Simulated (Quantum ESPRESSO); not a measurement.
**ZrS2 (P-3m1): phonons by level of theory**

Aim: how far do the phonons of ZrS2 (P-3m1) hang on the functional and the potentials?

Main program and level: Quantum ESPRESSO 7.5; DFT LDA, scalar-relativistic, plane waves, PseudoDojo norm-conserving pseudopotentials.

**Measured values to reproduce.**

For ZrS2, trigonal layered 1T (bulk crystal), “High temperature equilibrium of 3D and 2D chalcogenide perovskites” (2022, arxiv:2212.01429) quotes earlier work: lattice constant a 3.663 Å [Literature value quoted for comparison; measurement temperature not given]; lattice constant c 5.821 Å [Literature value quoted for comparison; measurement temperature not given].

For ZrS2, 1T octahedral layered (bulk crystal), “Stress-Tuned Optical Transitions in Layered 1T-MX2 (M= Hf, Zr, Sn; X= S, Se) Crystals” (2022, arxiv:2210.12074) quotes earlier work: band gap (fundamental indirect gap, quoted from earlier experiment) 1.68 eV [Literature value; other experiments cited in the same table give 1.70 and 1.78 eV.].

“Deviatoric stress-induced metallization, layer reconstruction and collapse of van der Waals bonded zirconium disulfide” (2024, pmc:11193816) reports for ZrS2, 1T trigonal (phase I), by Raman scattering, 532 nm (commercial powder at ambient conditions): Raman mode (Eg in-plane) 248.8 cm⁻¹; Raman mode (A1g out-of-plane) 332.7 cm⁻¹ [Overlaps with a broad neighbouring peak at 312.7 cm-1].

### Step 1. The starting structure

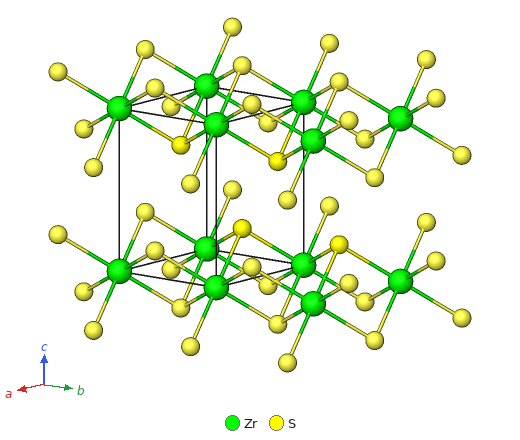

Start, viewed from a free direction; zirconium green, sulfur yellow. 1×2×1 cells are drawn. Some periodic images of atoms are drawn too.

### Step 2. A probe with smearing

A cheap run with smearing and empty bands tells whether the crystal has a gap, which decides between fixed occupations and smearing later on.

Contents of probe.in:

```
&control
   calculation = 'scf'
   prefix = 'x'
   outdir = './tmp'
   pseudo_dir = './pseudo'
   tprnfor = .true.
   tstress = .true.
   verbosity = 'high'
/
&system
   ibrav = 0
   nat = 3
   ntyp = 2
   ecutwfc = 70.0
   occupations = 'smearing'
   smearing = 'gaussian'
   degauss = 0.01
/
&electrons
   conv_thr = 1.0d-07
   mixing_beta = 0.7
   electron_maxstep = 100
/
ATOMIC_SPECIES
 Zr     91.2240  Zr.upf
 S      32.0600  S.upf
CELL_PARAMETERS angstrom
     3.691382550    0.000000000    0.000000000
    -1.845691270    3.196831060    0.000000000
     0.000000000    0.000000000    6.041077010
ATOMIC_POSITIONS crystal
 Zr     0.000000000   0.000000000   0.000000000
 S      0.666666670   0.333333330   0.762090030
 S      0.333333330   0.666666670   0.237909970
K_POINTS automatic
 6 6 4 0 0 0
```

Launch:

```bash
OMP_NUM_THREADS=1 mpirun -n 8 pw.x -nk 8 -in probe.in > probe.out
```

Log:

```text
[banners, grids, parts of the stress and lines that vanish by symmetry left out]
Program PWSCF v.7.5
     Message from routine setup:
     using ibrav=0 with symmetry is DISCOURAGED, use correct ibrav instead
[...]
kinetic-energy cutoff     =      70.0000  Ry
     charge density cutoff     =     280.0000  Ry
     scf convergence threshold =      1.0E-07
[...]
Exchange-correlation= SLA  PW   NOGX NOGC
                           (   1   4   0   0   0   0   0)
[...]
12 Sym. Ops., with inversion, found
[...]
(     0          1          0      )
                  (     0          0          1      )
[...]
(  0.0000000  1.0000000  0.0000000 )
                  (  0.0000000  0.0000000  1.0000000 )
[...]
(    -1         -1          0      )
                  (     0          0         -1      )
[...]
(    -1          0          0      )
                  (     0          0          1      )
[...]
( -0.8660254 -0.5000000  0.0000000 )
                  (  0.0000000  0.0000000  1.0000000 )
[...]
number of k points=    24  Gaussian smearing, width (Ry)=  0.0100
[...]
End of self-consistent calculation
[...]
the Fermi energy is     6.7104 ev
!    total energy              =    -145.94275687 Ry
[...]
convergence has been achieved in  10 iterations
[...]
atom    1 type  1   force =     0.00000000   -0.00000000    0.00000000
     atom    2 type  2   force =     0.00000000    0.00000000    0.01167433
     atom    3 type  2   force =     0.00000000    0.00000000   -0.01167433
[...]
Total force =     0.016510     Total SCF correction =     0.000092
[...]
total   stress  (Ry/bohr**3)                   (kbar)     P=      -44.55
[...]
XML data file, charge density, pseudopotentials, collected wavefunctions

   JOB DONE.
```

Elapsed: 5.2 s, on 8 MPI ranks of Arm Neoverse V1, shared host; 41 s of CPU time.

Read from the output:

- volume per atom: 23.76 Å³
- pressure: -4.455 GPa
- gap on the k-mesh: 0.9484 eV

A gap of 0.95 eV opens on this mesh, so the crystal is taken as an insulator; the start stands at -4.5 GPa.

### Step 3. Relaxing the cell and atoms

The relaxation runs at a cutoff a fifth above that of the response, since stress converges more slowly with the basis than frequencies do. Forces and stress are brought to rest with tight thresholds.

Contents of relax.in:

```
&control
   calculation = 'vc-relax'
   prefix = 'x'
   outdir = './tmp'
   pseudo_dir = './pseudo'
   tprnfor = .true.
   tstress = .true.
   forc_conv_thr = 2.0d-05
   etot_conv_thr = 1.0d-07
   nstep = 40
/
&system
   ibrav = 0
   nat = 3
   ntyp = 2
   ecutwfc = 84
   occupations = 'fixed'
   nbnd = 14
/
&electrons
   conv_thr = 1.0d-11
   mixing_beta = 0.7
   electron_maxstep = 100
/
&ions
/
&cell
   press_conv_thr = 0.2
/
ATOMIC_SPECIES
 Zr     91.2240  Zr.upf
 S      32.0600  S.upf
CELL_PARAMETERS angstrom
     3.691382550    0.000000000    0.000000000
    -1.845691270    3.196831060    0.000000000
     0.000000000    0.000000000    6.041077010
ATOMIC_POSITIONS crystal
 Zr     0.000000000   0.000000000   0.000000000
 S      0.666666670   0.333333330   0.762090030
 S      0.333333330   0.666666670   0.237909970
K_POINTS automatic
 9 9 4 0 0 0
```

Launch:

```bash
OMP_NUM_THREADS=1 mpirun -n 8 pw.x -nk 8 -in relax.in > relax.out
```

Log:

```text
[banners, grids, parts of the stress and lines that vanish by symmetry left out]
[banner, memory and clock lines left out]
Program PWSCF v.7.5

[...]
kinetic-energy cutoff     =      84.0000  Ry
     charge density cutoff     =     336.0000  Ry
     scf convergence threshold =      1.0E-11
[...]
energy convergence thresh.=      1.0E-07
     force convergence thresh. =      2.0E-05
     press convergence thresh. =      2.0E-01
     Exchange-correlation= SLA  PW   NOGX NOGC
                           (   1   4   0   0   0   0   0)
[...]
12 Sym. Ops., with inversion, found
[...]
number of k points=    43
[...]
End of self-consistent calculation
[...]
highest occupied, lowest unoccupied level (ev):     6.2736    7.2085
!    total energy              =    -145.94347043 Ry
[...]
convergence has been achieved in  15 iterations
[...]
atom    1 type  1   force =     0.00000000    0.00000000    0.00000000
     atom    2 type  2   force =     0.00000000    0.00000000    0.01129804
     atom    3 type  2   force =     0.00000000    0.00000000   -0.01129804
     Total force =     0.015978     Total SCF correction =     0.000004
[...]
total   stress  (Ry/bohr**3)                   (kbar)     P=      -45.13
[...]
number of bfgs steps    =   0
[...]
CELL_PARAMETERS (angstrom)
[...]
ATOMIC_POSITIONS (crystal)
Zr               0.0000000000        0.0000000000       -0.0000000000
S                0.6666666700        0.3333333300        0.7630796985
S                0.3333333300        0.6666666700        0.2369203015
[...]
New effective cutoffs (rho, wfc):  341.36   85.47
[...]
End of self-consistent calculation
[...]
highest occupied, lowest unoccupied level (ev):     6.5417    7.4768
!    total energy              =    -145.94621589 Ry
[...]
convergence has been achieved in  11 iterations
[...]
atom    1 type  1   force =    -0.00000000    0.00000000    0.00000000
     atom    2 type  2   force =     0.00000000    0.00000000   -0.00106059
     atom    3 type  2   force =    -0.00000000   -0.00000000    0.00106059
     Total force =     0.001500     Total SCF correction =     0.000006
[...]
total   stress  (Ry/bohr**3)                   (kbar)     P=      -22.00
[...]
number of bfgs steps    =   1
[...]
CELL_PARAMETERS (angstrom)
[...]
ATOMIC_POSITIONS (crystal)
Zr               0.0000000000        0.0000000000       -0.0000000000
[...]
New effective cutoffs (rho, wfc):  347.48   87.01
[...]
End of self-consistent calculation
[...]
highest occupied, lowest unoccupied level (ev):     6.8044    7.7201
!    total energy              =    -145.94714133 Ry
[...]
convergence has been achieved in  11 iterations
[...]
atom    1 type  1   force =     0.00000000   -0.00000000    0.00000000
     atom    2 type  2   force =     0.00000000    0.00000000   -0.01076462
     atom    3 type  2   force =    -0.00000000   -0.00000000    0.01076462
     Total force =     0.015223     Total SCF correction =     0.000003
[...]
total   stress  (Ry/bohr**3)                   (kbar)     P=       -0.86
[...]
number of bfgs steps    =   2
[...]
CELL_PARAMETERS (angstrom)
[...]
ATOMIC_POSITIONS (crystal)
[...]
New effective cutoffs (rho, wfc):  349.07   87.41
[...]
Total force =     0.006843     Total SCF correction =     0.000002
[...]
total   stress  (Ry/bohr**3)                   (kbar)     P=       -0.48
[...]
number of bfgs steps    =  10
[...]
highest occupied, lowest unoccupied level (ev):     8.1903    8.6558
!    total energy              =    -145.94958558 Ry
[...]
convergence has been achieved in   8 iterations
[...]
Total force =     0.004183     Total SCF correction =     0.000004
[...]
total   stress  (Ry/bohr**3)                   (kbar)     P=       -1.13
[...]
number of bfgs steps    =  11
[...]
highest occupied, lowest unoccupied level (ev):     8.1119    8.6192
!    total energy              =    -145.94964566 Ry
[...]
convergence has been achieved in   8 iterations
[...]
Total force =     0.000334     Total SCF correction =     0.000002
[...]
total   stress  (Ry/bohr**3)                   (kbar)     P=       -0.44
[...]
number of bfgs steps    =  12
[...]
New effective cutoffs (rho, wfc):  381.40   95.79
[...]
highest occupied, lowest unoccupied level (ev):     8.1210    8.6270
!    total energy              =    -145.94964599 Ry
[...]
convergence has been achieved in   8 iterations
[...]
atom    2 type  2   force =    -0.00000000   -0.00000000    0.00002140
     atom    3 type  2   force =     0.00000000    0.00000000   -0.00002140
     Total force =     0.000030     Total SCF correction =     0.000001
[...]
total   stress  (Ry/bohr**3)                   (kbar)     P=       -0.04
[...]
number of bfgs steps    =  13
[...]
CELL_PARAMETERS (angstrom)
[...]
ATOMIC_POSITIONS (crystal)
[...]
New effective cutoffs (rho, wfc):  381.35   95.77
[...]
End of self-consistent calculation
[...]
highest occupied, lowest unoccupied level (ev):     8.1199    8.6264
!    total energy              =    -145.94964599 Ry
[...]
convergence has been achieved in   8 iterations
[...]
atom    1 type  1   force =     0.00000000   -0.00000000   -0.00000000
     atom    2 type  2   force =     0.00000000    0.00000000   -0.00000070
     atom    3 type  2   force =    -0.00000000    0.00000000    0.00000070
     Total force =     0.000001     Total SCF correction =     0.000000
[...]
total   stress  (Ry/bohr**3)                   (kbar)     P=       -0.00
[...]
bfgs converged in  15 scf cycles and  14 bfgs steps
[...]
End of BFGS Geometry Optimization
     Final enthalpy           =    -145.9496459935 Ry
     File ./tmp/x.bfgs deleted, as requested
[...]
CELL_PARAMETERS (angstrom)
[...]
ATOMIC_POSITIONS (crystal)
[...]
S                0.6666666700        0.3333333300        0.7431395672
S                0.3333333300        0.6666666700        0.2568604328
[...]
Final scf calculation at the relaxed structure.
[...]
kinetic-energy cutoff     =      84.0000  Ry
     charge density cutoff     =     336.0000  Ry
     scf convergence threshold =      1.1E-13
[...]
press convergence thresh. =      2.0E-01
     Exchange-correlation= SLA  PW   NOGX NOGC
                           (   1   4   0   0   0   0   0)
[...]
12 Sym. Ops., with inversion, found
[...]
number of k points=    43
[...]
End of self-consistent calculation
[...]
highest occupied, lowest unoccupied level (ev):     8.1199    8.6264
!    total energy              =    -145.94963739 Ry
[...]
convergence has been achieved in  20 iterations
[...]
atom    1 type  1   force =    -0.00000000    0.00000000    0.00000000
     atom    2 type  2   force =     0.00000000    0.00000000   -0.00000060
     atom    3 type  2   force =    -0.00000000    0.00000000    0.00000060
     Total force =     0.000001     Total SCF correction =     0.000001
[...]
total   stress  (Ry/bohr**3)                   (kbar)     P=       -0.02
[...]
XML data file, charge density, pseudopotentials, collected wavefunctions
```

Elapsed: 3.1 min, on 8 MPI ranks.

Step by step:

| step | energy less that of the first step (eV) | largest force (eV/Å) | pressure (GPa) | volume (Å³) |
| --- | --- | --- | --- | --- |
| 1 | 0.0000 | 0.2905 | -4.51 | 71.29 |
| 2 | -0.0374 | 0.0273 | -2.20 | 69.66 |
| 3 | -0.0499 | 0.2768 | -0.09 | 68.13 |
| 4 | -0.0533 | 0.2642 | 0.08 | 67.80 |
| 5 | -0.0573 | 0.2176 | 0.08 | 67.47 |
| 6 | -0.0616 | 0.1441 | 0.01 | 67.02 |
| 7 | -0.0653 | 0.0430 | -0.11 | 66.34 |
| 8 | -0.0674 | 0.0135 | -0.18 | 65.82 |
| 9 | -0.0712 | 0.0713 | -0.23 | 64.99 |
| 10 | -0.0761 | 0.1125 | -0.20 | 63.98 |
| 11 | -0.0810 | 0.1244 | -0.05 | 62.78 |
| 12 | -0.0832 | 0.0761 | -0.11 | 63.03 |
| 13 | -0.0840 | 0.0061 | -0.04 | 63.33 |
| 14 | -0.0840 | 0.0006 | 0.00 | 63.30 |
| 15 | -0.0840 | 0.0000 | 0.00 | 63.30 |
| 16 | -0.0839 | 0.0000 | 0.00 | 63.30 |

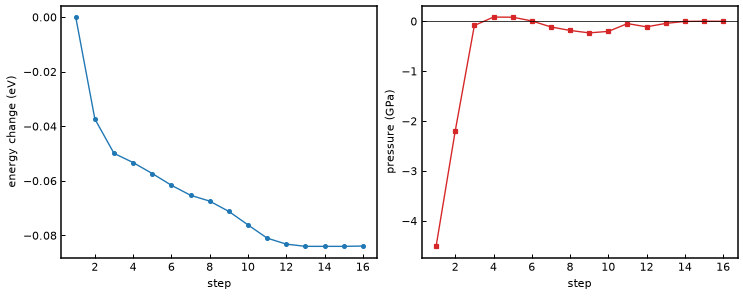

Energy and pressure along the relaxation.

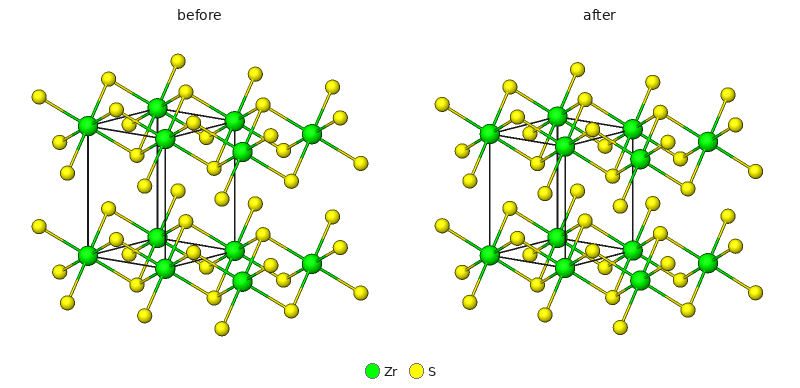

The structure before and after the relaxation, drawn at the same scale.

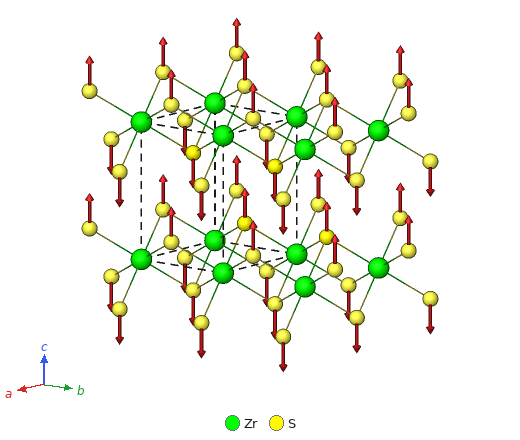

Displacements in the relaxation, exaggerated, measured against the changing cell; the longest in the cell stands for 0.11 Å. 1×2×1 cells are drawn. Some periodic images of atoms are drawn too.

| conventional cell, symmetrised | before | after | change |
| --- | --- | --- | --- |
| a (Å) | 3.691 | 3.596 | -2.6 % |
| b (Å) | 3.691 | 3.596 | -2.6 % |
| c (Å) | 6.041 | 5.653 | -6.4 % |
| volume (Å³/atom) | 23.76 | 21.10 | -11.2 % |

The atoms that moved most (Å, as changes of fractional coordinates times the final cell):

| atom | dx | dy | dz | length |
| --- | --- | --- | --- | --- |
| S3 | 0.000 | 0.000 | 0.107 | 0.107 |
| S2 | 0.000 | 0.000 | -0.107 | 0.107 |

The relaxed structure:

```
Zr S
1.0
     3.59606    0.00000    0.00000
    -1.79803    3.11428    0.00000
     0.00000    0.00000    5.65254
Zr S
1 2
Direct
  0.00000 0.00000 0.00000
  0.66667 0.33333 0.74314
  0.33333 0.66667 0.25686
```

The last row of the table of steps is pw.x's closing run on a basis chosen anew for the final cell, so its energy can jump.

Read from the output:

```yaml
volume_per_atom: 21.10 Å³
pressure: -0.002 GPa
gap_on_the_k_mesh: 0.5065 eV
```

The volume changes by -11.2 % from the cell with which this run began.

### Step 4. Self-consistent run for the response

The response is built on this ground state, so it is converged far tighter than an energy would need. With a gap, occupations are fixed, which also allows the response to an electric field.

Contents of scf.in:

```
&control
   calculation = 'scf'
   prefix = 'x'
   outdir = './tmp'
   pseudo_dir = './pseudo'
   tprnfor = .true.
   tstress = .true.
/
&system
   ibrav = 0
   nat = 3
   ntyp = 2
   ecutwfc = 70.0
   occupations = 'fixed'
   nbnd = 14
/
&electrons
   conv_thr = 1.0d-12
   mixing_beta = 0.7
   electron_maxstep = 100
/
ATOMIC_SPECIES
 Zr     91.2240  Zr.upf
 S      32.0600  S.upf
CELL_PARAMETERS angstrom
     3.596063989    0.000000000    0.000000000
    -1.798031992    3.114282769    0.000000000
     0.000000000    0.000000000    5.652541887
ATOMIC_POSITIONS crystal
 Zr     0.000000000   0.000000000   0.000000000
 S      0.666666667   0.333333333   0.743139567
 S      0.333333333   0.666666667   0.256860433
K_POINTS automatic
 9 9 4 0 0 0
```

Launch:

```bash
OMP_NUM_THREADS=1 mpirun -n 8 pw.x -nk 8 -in scf.in > scf.out
```

Log:

```text
[banners, grids, parts of the stress and lines that vanish by symmetry left out]
[banner, memory and clock lines left out]
Program PWSCF v.7.5

[...]
kinetic-energy cutoff     =      70.0000  Ry
     charge density cutoff     =     280.0000  Ry
     scf convergence threshold =      1.0E-12
[...]
Exchange-correlation= SLA  PW   NOGX NOGC
                           (   1   4   0   0   0   0   0)
[...]
12 Sym. Ops., with inversion, found
[...]
number of k points=    43
[...]
End of self-consistent calculation
[...]
highest occupied, lowest unoccupied level (ev):     8.1199    8.6264
!    total energy              =    -145.94960952 Ry
[...]
convergence has been achieved in  15 iterations
[...]
atom    1 type  1   force =     0.00000000    0.00000000    0.00000000
     atom    2 type  2   force =     0.00000000    0.00000000   -0.00000109
     atom    3 type  2   force =    -0.00000000   -0.00000000    0.00000109
     Total force =     0.000002     Total SCF correction =     0.000000
[...]
total   stress  (Ry/bohr**3)                   (kbar)     P=       -0.00
[...]
XML data file, charge density, pseudopotentials, collected wavefunctions
```

Wall time 11 s (8 MPI ranks); 88 s of CPU time.

Read from the output:

| Property | Result |
| --- | --- |
| pressure | 0 GPa |

The cell stands at 0 GPa, close enough for phonons.

(Part 1 of 9 ends here.)

[Host names and launcher messages were left out of these logs when they were recorded.]

[Logs are printed without paths, hosts, clocks, repeated set-up lines and the standing remarks that a program may print on its own settings, such as how far it seeks lower states.]

[Hosts, paths, dates, database ids (printed as entryN), source tags and the programs' standing remarks are cut or masked in the printed files.]
